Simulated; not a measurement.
# ZrPbO3: elastic-constant calculation

- system: ZrPbO3 (Pm-3m, 5 atoms in the cell)
- method: DFT PBE, scalar-relativistic, plane waves, PAW, no spin polarisation

The structure derives from a Materials Project entry. It belongs to a series of runs on one base structure; here: elastic constants, atoms relaxed.

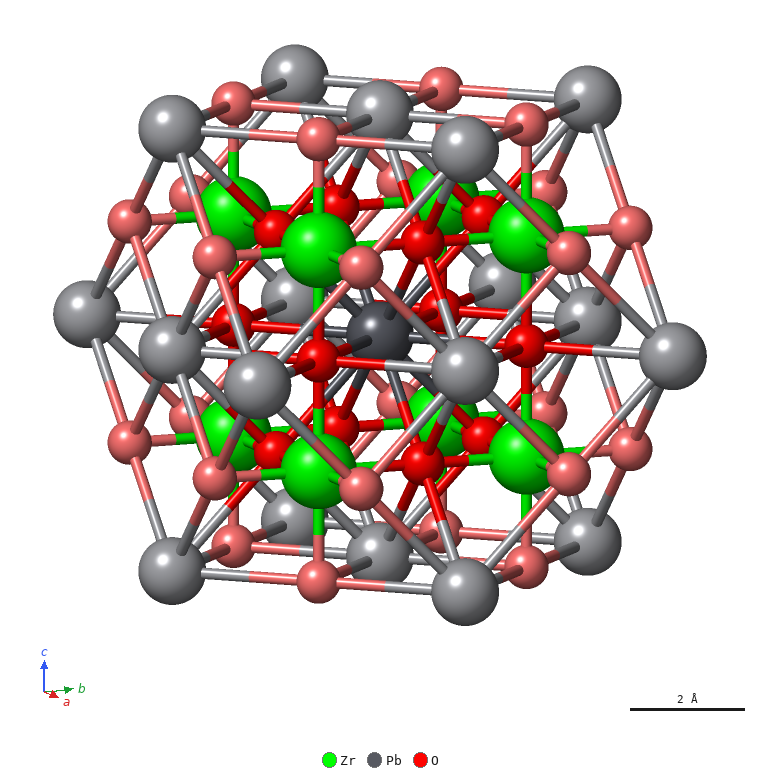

**Figure 1.** The structure as given in the input (ball-and-stick view of the cell of the calculation, seen slightly off an axis; neighbours outside the cell are drawn fainter).

The input:
```yaml
crystal:
  lattice:
    - [3.9704293365, 0.0, 0.0]
    - [0.0, 3.9704293365, 0.0]
    - [0.0, 0.0, 3.9704293365]
  atoms:
    - { symbol: Zr, position: [0.0, 0.0, 0.0] }
    - { symbol: Pb, position: [0.5, 0.5, 0.5] }
    - { symbol: O, position: [0.5, 0.0, 0.0] }
    - { symbol: O, position: [0.0, 0.0, 0.5] }
    - { symbol: O, position: [0.0, 0.5, 0.0] }
basis:
  ecutwfc: 420
kpoints:
  mp_grid: { grid: [8, 8, 8] }
hamiltonian:
  xc: pbe
scf:
  occupations: { method: fixed }
output:
  forces: true
  stress: true
  eigenvalues: true
elastic:
  mode: relaxed_ion
  stencil: two_point
```

Launch command:
```bash
dft run input.yaml --threads 1 --pin off --max-ram 3072MiB --backend cpu --events-out ev --progress --plain --runs-dir out
```

What the program printed:
```
Engine: dft, x86_64-unknown-linux-gnu
Pseudopotentials: kind: paw
Pseudopotential: Zr, paw, valence charge 12, recommended cutoff 420 eV (normal), Zr.paw
Pseudopotential: Pb, paw, valence charge 14, recommended cutoff 420 eV (normal), Pb.paw
Pseudopotential: O, paw, valence charge 6, recommended cutoff 420 eV (normal), O.paw
Functional definition: PBE
  parameter kappa = 0.804
  parameter beta = 0.06672455060314922
  exchange = pbe_x(kappa = kappa, mu = beta*pi^2/3)
  correlation = pbe_c(beta = beta)
Crystal: 5 atoms, lattice volume = 62.591 Å³
Basis set: ecut = 420 eV, 1237 PW (Γ), exchange–correlation on 54×54×54 points (8 copies of the dense FFT grid, shifted against one another)
Bands: 27, of which v1, the nominal top of the filled ones, is band 22 counted from 1 (21 counted from 0)
Symmetry: 48 space group operations
Space group: Pm-3m (ITA 221), of the structure as read, at distance tolerance 4.0e-5 Å
k-points: 35 of 512
Non-local potential: Zr, projectors of the file, l = 0: 3, l = 1: 2, l = 2: 2, l = 3: 2
Non-local potential: Pb, projectors of the file, l = 0: 2, l = 1: 2, l = 2: 2, l = 3: 2
Non-local potential: O, projectors of the file, l = 0: 2, l = 1: 2, l = 2: 1
PAW form: soft (Blöchl's): semilocal exchange-correlation on the pseudo side does not see the compensation charge
PAW one-centre angular grid: Zr, 590 points (default); XC on 64 Gauss nodes
PAW one-centre angular grid: Pb, 590 points (default); XC on 64 Gauss nodes
PAW one-centre angular grid: O, 110 points (default); XC on 64 Gauss nodes
Initial density: superposition of atomic densities (neutral atoms: chi_scale 0, normalization atom), corrected by the library's trained network
Initial wavefunctions: pseudopotential atomic-orbital guess
Functional: x = pbe(κ = 0.804, μ = 0.2195149727645171), c = pbe(β = 0.06672455060314922)
SCF iter   1: F=—  HF=-17796.238965 eV  |F-HF|=—  |Δ(HF+E_count)|=         —  Δρ=2.84e-3  dr2=6.09e-3  ethr=1.77e-3  ⟨swp⟩=4.9  Hψ=3917  notcnv=0  defer=87
preconditioner: auto → Resta (q_TF=auto, 2.573 Å⁻¹)  ε∞=4.4  [insulator: Δε(μ)=2.443 eV  Ē_g=16.415 eV  n_scr=18 (ndim 8)  ℏωp=30.4 eV  f_vac=0.000  ε∞_Penn≈4.4]
SCF iter   2: F=—  HF=-17796.237520 eV  |F-HF|=—  |Δ(HF+E_count)|=   1.44e-3  Δρ=1.23e-3  dr2=4.92e-4  ethr=1.38e-5  ⟨swp⟩=2.8  Hψ=2117  notcnv=0  defer=99
SCF iter   3: F=—  HF=-17796.237469 eV  |F-HF|=—  |Δ(HF+E_count)|=   5.09e-5  Δρ=4.90e-4  dr2=1.28e-4  ethr=1.12e-6  ⟨swp⟩=2.2  Hψ=1292  notcnv=0  defer=98
SCF iter   4: F=—  HF=-17796.237468 eV  |F-HF|=—  |Δ(HF+E_count)|=   1.47e-6  Δρ=2.17e-4  dr2=2.44e-5  ethr=2.92e-7  ⟨swp⟩=2.7  Hψ=1585  notcnv=0  defer=84
SCF iter   5: F=—  HF=-17796.236246 eV  |F-HF|=—  |Δ(HF+E_count)|=   1.22e-3  Δρ=5.28e-5  dr2=1.79e-6  ethr=5.56e-8  ⟨swp⟩=2.0  Hψ=1634  notcnv=0  defer=76
SCF iter   6: F=—  HF=-17796.236247 eV  |F-HF|=—  |Δ(HF+E_count)|=   4.23e-7  Δρ=6.59e-6  dr2=3.10e-8  ethr=4.06e-9  ⟨swp⟩=2.4  Hψ=1683  notcnv=0  defer=66
SCF iter   7: F=—  HF=-17796.236247 eV  |F-HF|=—  |Δ(HF+E_count)|=   9.08e-9  Δρ=2.07e-6  dr2=1.55e-9  ethr=7.06e-11  ⟨swp⟩=2.1  Hψ=1541  notcnv=0  defer=65
SCF iter   8: F=—  HF=-17796.236247 eV  |F-HF|=—  |Δ(HF+E_count)|=  9.02e-10  Δρ=4.17e-7  dr2=6.55e-11  ethr=3.53e-12  ⟨swp⟩=2.0  Hψ=1481  notcnv=0  defer=65
SCF iter   9: F=—  HF=-17796.236247 eV  |F-HF|=—  |Δ(HF+E_count)|=  4.37e-11  Δρ=3.18e-8  dr2=4.35e-13  ethr=1.49e-13 (applied; sched 1.00e-12)  ⟨swp⟩=2.1  Hψ=1424  notcnv=0  defer=65
SCF iter  10: F=-17796.236247 eV  HF=-17796.236247 eV  |F-HF|=0.00e0  |Δ(HF+E_count)|=  7.28e-12  Δρ=1.00e-8  dr2=4.86e-14  ethr=1.00e-12  ⟨swp⟩=10.4  Hψ=4660  notcnv=0
SCF 1 converged in 10 iterations: F = -17796.236247 eV  dr2 = 4.86e-14
  greatest PAW one-centre occupation: 0.995 electrons in one spin orbital (limit 2), on the Zr atom at site 0 (counted from 0), in its partial waves of l = 0
Crystal: 5 atoms, lattice volume = 62.466 Å³
Basis set: ecut = 420 eV, 1229 PW (Γ), exchange–correlation on 54×54×54 points (8 copies of the dense FFT grid, shifted against one another)
Symmetry: 16 space group operations
k-points: 75 of 512
Initial density: handed on by an earlier stage of this run
Initial wavefunctions: those handed on with the density
iter 1 solved again at ethr=4.83e-7 eV; its pass at ethr=3.10e-3 eV (dr2=2.13e-4 eV) is discarded
SCF iter   1: F=—  HF=-17796.209762 eV  |F-HF|=—  |Δ(HF+E_count)|=         —  Δρ=5.98e-4  dr2=2.07e-4  ethr=4.83e-7  ⟨swp⟩=2.5  Hψ=8781  notcnv=0  defer=221
preconditioner: auto → Resta (q_TF=auto, 2.574 Å⁻¹)  ε∞=4.4  [insulator: Δε(μ)=2.455 eV  Ē_g=16.431 eV  n_scr=18 (ndim 8)  ℏωp=30.4 eV  f_vac=0.000  ε∞_Penn≈4.4]
SCF iter   2: F=—  HF=-17796.209712 eV  |F-HF|=—  |Δ(HF+E_count)|=   4.92e-5  Δρ=2.28e-4  dr2=2.42e-5  ethr=4.70e-7  ⟨swp⟩=2.0  Hψ=3108  notcnv=0  defer=167
SCF iter   3: F=—  HF=-17796.208487 eV  |F-HF|=—  |Δ(HF+E_count)|=   1.23e-3  Δρ=9.82e-5  dr2=6.70e-6  ethr=5.50e-8  ⟨swp⟩=2.0  Hψ=3582  notcnv=0  defer=111
SCF iter   4: F=—  HF=-17796.208484 eV  |F-HF|=—  |Δ(HF+E_count)|=   2.90e-6  Δρ=6.38e-5  dr2=2.24e-6  ethr=1.52e-8  ⟨swp⟩=2.2  Hψ=3236  notcnv=0  defer=107
SCF iter   5: F=—  HF=-17796.208482 eV  |F-HF|=—  |Δ(HF+E_count)|=   1.37e-6  Δρ=1.49e-5  dr2=1.30e-7  ethr=5.09e-9  ⟨swp⟩=2.0  Hψ=2575  notcnv=0  defer=106
SCF iter   6: F=—  HF=-17796.208482 eV  |F-HF|=—  |Δ(HF+E_count)|=   1.15e-8  Δρ=3.26e-6  dr2=5.98e-9  ethr=2.96e-10  ⟨swp⟩=2.0  Hψ=2607  notcnv=0  defer=106
SCF iter   7: F=—  HF=-17796.208482 eV  |F-HF|=—  |Δ(HF+E_count)|=   5.10e-9  Δρ=7.50e-7  dr2=3.13e-10  ethr=1.36e-11  ⟨swp⟩=2.2  Hψ=2907  notcnv=0  defer=106
SCF iter   8: F=—  HF=-17796.208482 eV  |F-HF|=—  |Δ(HF+E_count)|=  4.00e-10  Δρ=1.15e-7  dr2=7.49e-12  ethr=7.12e-13 (applied; sched 1.00e-12)  ⟨swp⟩=2.0  Hψ=3003  notcnv=0  defer=106
SCF iter   9: F=—  HF=-17796.208482 eV  |F-HF|=—  |Δ(HF+E_count)|=  7.28e-12  Δρ=1.71e-8  dr2=1.31e-13  ethr=1.70e-14 (applied; sched 1.00e-12)  ⟨swp⟩=2.0  Hψ=3338  notcnv=0  defer=106
SCF iter  10: F=-17796.208482 eV  HF=-17796.208482 eV  |F-HF|=7.28e-12  |Δ(HF+E_count)|=  3.64e-12  Δρ=3.67e-9  dr2=8.34e-15  ethr=1.00e-12  ⟨swp⟩=4.2  Hψ=6641  notcnv=0
SCF 2 converged in 10 iterations: F = -17796.208482 eV  dr2 = 8.34e-15
Crystal: 5 atoms, lattice volume = 62.716 Å³
iter 1 solved again at ethr=6.51e-10 eV; its pass at ethr=3.10e-3 eV (dr2=2.86e-7 eV) is discarded
SCF iter   1: F=—  HF=-17796.264413 eV  |F-HF|=—  |Δ(HF+E_count)|=         —  Δρ=5.89e-5  dr2=2.72e-7  ethr=6.51e-10  ⟨swp⟩=2.9  Hψ=9132  notcnv=0  defer=91
preconditioner: auto → Resta (q_TF=auto, 2.572 Å⁻¹)  ε∞=4.4  [insulator: Δε(μ)=2.462 eV  Ē_g=16.411 eV  n_scr=18 (ndim 8)  ℏωp=30.4 eV  f_vac=0.000  ε∞_Penn≈4.4]
SCF iter   2: F=—  HF=-17796.263200 eV  |F-HF|=—  |Δ(HF+E_count)|=   1.21e-3  Δρ=3.17e-5  dr2=1.57e-7  ethr=6.17e-10  ⟨swp⟩=3.0  Hψ=5146  notcnv=0  defer=91
SCF iter   3: F=—  HF=-17796.263201 eV  |F-HF|=—  |Δ(HF+E_count)|=   1.08e-6  Δρ=2.28e-5  dr2=3.03e-8  ethr=3.57e-10  ⟨swp⟩=2.1  Hψ=2549  notcnv=0  defer=91
SCF iter   4: F=—  HF=-17796.263203 eV  |F-HF|=—  |Δ(HF+E_count)|=   2.01e-6  Δρ=4.75e-6  dr2=7.59e-10  ethr=6.88e-11  ⟨swp⟩=2.0  Hψ=2592  notcnv=0  defer=91
SCF iter   5: F=—  HF=-17796.263203 eV  |F-HF|=—  |Δ(HF+E_count)|=   9.89e-8  Δρ=8.69e-7  dr2=3.11e-10  ethr=1.73e-12  ⟨swp⟩=2.0  Hψ=3131  notcnv=0  defer=91
SCF iter   6: F=—  HF=-17796.263203 eV  |F-HF|=—  |Δ(HF+E_count)|=  5.24e-10  Δρ=2.41e-7  dr2=1.76e-11  ethr=7.06e-13 (applied; sched 1.00e-12)  ⟨swp⟩=2.0  Hψ=3068  notcnv=0  defer=91
SCF iter   7: F=—  HF=-17796.263203 eV  |F-HF|=—  |Δ(HF+E_count)|=    0.00e0  Δρ=5.59e-8  dr2=8.06e-13  ethr=4.01e-14 (applied; sched 1.00e-12)  ⟨swp⟩=2.1  Hψ=2719  notcnv=0  defer=91
SCF iter   8: F=-17796.263203 eV  HF=-17796.263203 eV  |F-HF|=0.00e0  |Δ(HF+E_count)|=    0.00e0  Δρ=1.68e-8  dr2=7.71e-14  ethr=1.00e-12  ⟨swp⟩=4.6  Hψ=6718  notcnv=0
SCF 3 converged in 8 iterations: F = -17796.263203 eV  dr2 = 7.71e-14
Symmetry: 8 space group operations
k-points: 105 of 512
iter 1 solved again at ethr=5.85e-9 eV; its pass at ethr=3.10e-3 eV (dr2=2.57e-6 eV) is discarded
SCF iter   1: F=—  HF=-17796.237367 eV  |F-HF|=—  |Δ(HF+E_count)|=         —  Δρ=1.09e-4  dr2=2.92e-6  ethr=5.85e-9  ⟨swp⟩=3.0  Hψ=14117  notcnv=0  defer=310
preconditioner: auto → Resta (q_TF=auto, 2.573 Å⁻¹)  ε∞=4.4  [insulator: Δε(μ)=2.469 eV  Ē_g=16.420 eV  n_scr=18 (ndim 8)  ℏωp=30.4 eV  f_vac=0.000  ε∞_Penn≈4.4]
SCF iter   2: F=—  HF=-17796.236147 eV  |F-HF|=—  |Δ(HF+E_count)|=   1.22e-3  Δρ=6.22e-5  dr2=1.13e-6  ethr=5.85e-9  ⟨swp⟩=2.2  Hψ=4979  notcnv=0  defer=310
SCF iter   3: F=—  HF=-17796.236147 eV  |F-HF|=—  |Δ(HF+E_count)|=   3.58e-7  Δρ=3.59e-5  dr2=6.24e-7  ethr=2.57e-9  ⟨swp⟩=2.0  Hψ=4578  notcnv=0  defer=310
SCF iter   4: F=—  HF=-17796.236147 eV  |F-HF|=—  |Δ(HF+E_count)|=   1.23e-7  Δρ=8.09e-6  dr2=2.32e-8  ethr=1.42e-9  ⟨swp⟩=2.0  Hψ=3713  notcnv=0  defer=310
SCF iter   5: F=—  HF=-17796.236147 eV  |F-HF|=—  |Δ(HF+E_count)|=   3.45e-9  Δρ=3.36e-6  dr2=2.91e-9  ethr=5.27e-11  ⟨swp⟩=2.6  Hψ=4550  notcnv=0  defer=310
SCF iter   6: F=—  HF=-17796.236147 eV  |F-HF|=—  |Δ(HF+E_count)|=   1.44e-9  Δρ=2.96e-7  dr2=3.24e-11  ethr=6.62e-12  ⟨swp⟩=2.0  Hψ=4658  notcnv=0  defer=310
SCF iter   7: F=—  HF=-17796.236147 eV  |F-HF|=—  |Δ(HF+E_count)|=  2.55e-11  Δρ=2.41e-7  dr2=2.90e-11  ethr=7.35e-14 (applied; sched 1.00e-12)  ⟨swp⟩=2.1  Hψ=4848  notcnv=0  defer=310
SCF iter   8: F=—  HF=-17796.236147 eV  |F-HF|=—  |Δ(HF+E_count)|=  7.28e-12  Δρ=2.86e-8  dr2=3.01e-13  ethr=6.60e-14 (applied; sched 1.00e-12)  ⟨swp⟩=2.0  Hψ=4210  notcnv=0  defer=310
SCF iter   9: F=-17796.236147 eV  HF=-17796.236147 eV  |F-HF|=3.64e-12  |Δ(HF+E_count)|=  3.64e-12  Δρ=6.73e-9  dr2=1.24e-14  ethr=1.00e-12  ⟨swp⟩=4.4  Hψ=9075  notcnv=0
SCF 4 converged in 9 iterations: F = -17796.236147 eV  dr2 = 1.24e-14
iter 1 solved again at ethr=5.11e-10 eV; its pass at ethr=3.10e-3 eV (dr2=2.25e-7 eV) is discarded
SCF iter   1: F=—  HF=-17796.237355 eV  |F-HF|=—  |Δ(HF+E_count)|=         —  Δρ=5.67e-5  dr2=2.05e-7  ethr=5.11e-10  ⟨swp⟩=2.5  Hψ=12379  notcnv=0  defer=132
preconditioner: auto → Resta (q_TF=auto, 2.573 Å⁻¹)  ε∞=4.4  [insulator: Δε(μ)=2.469 eV  Ē_g=16.419 eV  n_scr=18 (ndim 8)  ℏωp=30.4 eV  f_vac=0.000  ε∞_Penn≈4.4]
SCF iter   2: F=—  HF=-17796.236144 eV  |F-HF|=—  |Δ(HF+E_count)|=   1.21e-3  Δρ=3.10e-5  dr2=1.37e-7  ethr=4.66e-10  ⟨swp⟩=3.0  Hψ=7195  notcnv=0  defer=132
SCF iter   3: F=—  HF=-17796.236145 eV  |F-HF|=—  |Δ(HF+E_count)|=   1.02e-6  Δρ=2.26e-5  dr2=2.83e-8  ethr=3.12e-10  ⟨swp⟩=2.1  Hψ=3541  notcnv=0  defer=132
SCF iter   4: F=—  HF=-17796.236147 eV  |F-HF|=—  |Δ(HF+E_count)|=   1.93e-6  Δρ=5.50e-6  dr2=1.32e-9  ethr=6.44e-11  ⟨swp⟩=2.1  Hψ=3636  notcnv=0  defer=133
SCF iter   5: F=—  HF=-17796.236147 eV  |F-HF|=—  |Δ(HF+E_count)|=   1.26e-7  Δρ=1.81e-7  dr2=1.30e-11  ethr=2.99e-12  ⟨swp⟩=2.4  Hψ=4500  notcnv=0  defer=133
SCF iter   6: F=—  HF=-17796.236147 eV  |F-HF|=—  |Δ(HF+E_count)|=    0.00e0  Δρ=1.37e-7  dr2=8.75e-12  ethr=2.97e-14 (applied; sched 1.00e-12)  ⟨swp⟩=2.1  Hψ=4605  notcnv=0  defer=133
SCF iter   7: F=—  HF=-17796.236147 eV  |F-HF|=—  |Δ(HF+E_count)|=  3.64e-12  Δρ=5.35e-8  dr2=9.44e-13  ethr=1.99e-14 (applied; sched 1.00e-12)  ⟨swp⟩=2.0  Hψ=3784  notcnv=0  defer=133
SCF iter   8: F=—  HF=-17796.236147 eV  |F-HF|=—  |Δ(HF+E_count)|=    0.00e0  Δρ=2.30e-8  dr2=1.38e-13  ethr=2.15e-15 (applied; sched 1.00e-12)  ⟨swp⟩=2.2  Hψ=3625  notcnv=0  defer=133
SCF iter   9: F=-17796.236147 eV  HF=-17796.236147 eV  |F-HF|=3.64e-12  |Δ(HF+E_count)|=  3.64e-12  Δρ=9.90e-9  dr2=2.52e-14  ethr=1.00e-12  ⟨swp⟩=4.0  Hψ=8675  notcnv=0
SCF 5 converged in 9 iterations: F = -17796.236147 eV  dr2 = 2.52e-14
SCF converged after 10 iterations
Free energy (F): -17796.236247 eV
Harris-Foulkes:  -17796.236247 eV  (|F-HF|=0.00e0)
Internal energy: -17796.236247 eV  (E = F + TS)
E sigma→0 (E₀):  -17796.236247 eV
Fermi energy:    12.010133 eV
--- Per-component energies (eV) ---
  E_band       = -28.615191
  E_kinetic    = 1167.400323
  E_local      = -2290.052959  (includes V_loc(G=0)·N_el)
  E_nonlocal   = 570.148353
  E_hartree    = 827.953929
  E_xc         = -612.576877
  E_vxc        = -617.121278  (∫ρ·V_xc dr)
  E_paw        = -13829.822525  (= ΣΔE_a)
  E_vpaw       = -514.904889  (= ΣTr[D̂ρ^β])
  E_aug_tail   = 0.007401  (compensation charges beyond the density's cutoff)
  E_ewald      = -3629.293891
  E_smearing   = -0.000000  (= −TS)
  E_closure    = 0.000000  (closes the sum)
  Σ components = -17796.236247   (vs F -17796.236247, Δ=0.00e0)
--- Forces (eV/Å), atoms counted from 1 ---
  atom   1  Zr    -0.00000000     0.00000000    -0.00000000
  atom   2  Pb     0.00000000     0.00000000     0.00000000
  atom   3  O      0.00000000    -0.00000000    -0.00000000
  atom   4  O      0.00000000     0.00000000    -0.00000000
  atom   5  O      0.00000000     0.00000000     0.00000000
  max |Σ_I F_I| component: 1.12e-28 eV/Å
--- Stress (GPa, compression-positive) ---
       34.998914       0.000000       0.000000
        0.000000      34.998914       0.000000
        0.000000       0.000000      34.998914
  P = ⅓ Tr σ = 34.9989 GPa (349.989 kbar)
--- Band table (eV; the first three rows and the last of 35) ---
  k-point 0: bands = ["-34.4595", "-12.8837", "-12.8837", "-12.8837", "-5.5847", "-5.1106", "-5.1106", "-3.7608", "-3.7608", "-3.7608", "-3.6317", "-3.6317", "5.8531", "8.9051", "8.9051", "8.9051", "10.3887", "10.3887", "10.3887", "11.5382", "11.5382", "11.5382", "15.7809", "15.7809", "15.7809", "19.1976", "19.1976"]
  k-point 1: bands = ["-34.4584", "-12.9699", "-12.8817", "-12.8817", "-5.4910", "-5.0865", "-4.9493", "-3.7656", "-3.7656", "-3.7603", "-3.6595", "-3.6113", "5.5948", "8.9005", "8.9005", "9.1920", "10.2805", "10.2805", "10.3498", "10.9956", "11.5150", "11.5150", "15.7856", "16.1494", "16.1494", "18.2107", "19.0897"]
  k-point 2: bands = ["-34.4555", "-13.1645", "-12.8770", "-12.8770", "-5.3598", "-5.0241", "-4.4809", "-3.7771", "-3.7771", "-3.7589", "-3.7308", "-3.5251", "5.1059", "8.8447", "8.8447", "9.0329", "10.1103", "10.1103", "10.2608", "10.6529", "11.4864", "11.4864", "15.7969", "16.6286", "16.9393", "16.9393", "18.9239"]
  k-point 34: bands = ["-34.4360", "-13.3750", "-13.3750", "-13.3750", "-4.1201", "-4.1201", "-4.1201", "-3.7108", "-3.7108", "-2.8147", "-2.8147", "-2.8147", "6.0555", "6.3473", "6.3473", "6.3473", "7.3103", "7.3103", "8.1577", "11.5915", "11.5915", "11.5915", "18.2241", "18.2241", "18.2241", "20.0996", "20.0996"]
--- Elastic constants: 2 strain directions × 2 members + reference (group order 48) ---
  dense FFT box of the reference and of every strained cell: 27×27×27
  strains applied: 11, 23; error gains: componentwise 1.00 (the most a stress slope's error grows in a printed constant), spectral 1.73 (1 for all six strains in a standard setting)
  C = ∂σ_k/∂η_j (tension-positive GPa; Voigt order 11 22 33 23 13 12):
       563.137    162.494    162.494     -0.000     -0.000     -0.000
       162.494    563.137    162.494     -0.000     -0.000     -0.000
       162.494    162.494    563.137     -0.000     -0.000     -0.000
        -0.000     -0.000      0.000     72.875     -0.000      0.000
        -0.000     -0.000      0.000      0.000     72.875     -0.000
        -0.000     -0.000     -0.000      0.000      0.000     72.875
  reference stress σ⁰ (GPa):    -34.999    -34.999    -34.999     -0.000     -0.000     -0.000
  C* (energy form; C + prestress term) asymmetry max|C*_kj − C*_jk| = 8.527e-14 GPa — a small one proves nothing (zero by symmetry where the batch's group is 432, −43m or m−3m); a large one is finite-difference/SCF noise where every solve meets its electron count
  moduli (Voigt/Reuss/Hill, GPa): K = 296.04/296.04/296.04   G = 123.85/97.75/110.80   E = 295.54   ν = 0.334
  mechanically stable: yes (min eigenvalue of sym C = 72.88 GPa)
  strain η (Voigt 11):  stress-route row diagonal C_11 = 563.14 GPa, energy-path curvature d²(F+E_count+ΔE)/dδ²/Ω₀ = 564.10 GPa
         δ    σ_11 (GPa)             F (eV)   n_scf  n_hpsi   n_pw
    -2.000e-3     -36.1359      -17796.2084823      10   41272   1236   relax 0 steps, max|allowed force component| 5.96e-29 eV/Å
     2.000e-3     -33.8834      -17796.2632034       8   36559   1241   relax 0 steps, max|allowed force component| 1.54e-29 eV/Å
  strain η (Voigt 23):  stress-route row diagonal C_44 = 72.88 GPa, energy-path curvature d²(F+E_count+ΔE)/dδ²/Ω₀ = 91.30 GPa
         δ    σ_23 (GPa)             F (eV)   n_scf  n_hpsi   n_pw
    -2.000e-3      -0.1458      -17796.2361468       9   56826   1239   relax 0 steps, max|allowed force component| 2.07e-29 eV/Å
     2.000e-3       0.1458      -17796.2361468       9   54044   1239   relax 0 steps, max|allowed force component| 5.05e-30 eV/Å
```

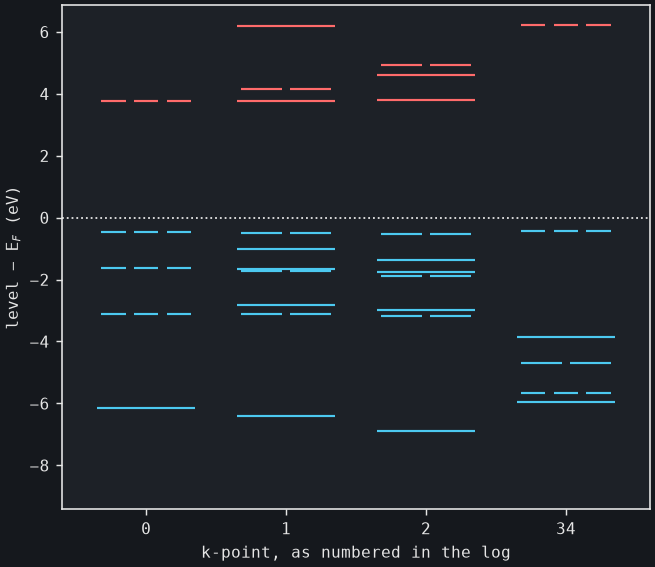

**Figure 2.** Kohn–Sham levels near the Fermi level (dotted) at the few k-points that the log prints; levels within 0.02 eV of each other stand side by side. Among these points the highest filled and lowest empty levels are 4.19 eV apart; the gap on the full mesh, 2.47 eV, has an edge at a point that isn't printed.

Results in brief:

| quantity | value |
| --- | --- |
| outcome | converged |
| space group (tolerance 0.01 Å) | Pm-3m (221) |
| electrons treated | 44 |
| free energy | −17796.2362 eV |
| Fermi energy | 12.010 eV |
| gap on the k-point mesh | 2.47 eV |
| pressure | 35.00 GPa |
| bulk modulus (Hill) | 296.0 GPa |
| shear modulus (Hill) | 110.8 GPa |
| largest force (length of the vector) | under 0.001 eV/Å |
| elastic stability | stable |
| hardware | 1 thread of AMD EPYC (Zen 5), 64 GiB of memory available, shared host |
| wall time | 14 s |
| peak memory | 0.52 GiB |

Spin–orbit coupling is left out, which matters for Pb. The cell is under a pressure of 35 GPa at this level, so it is not at its equilibrium volume.
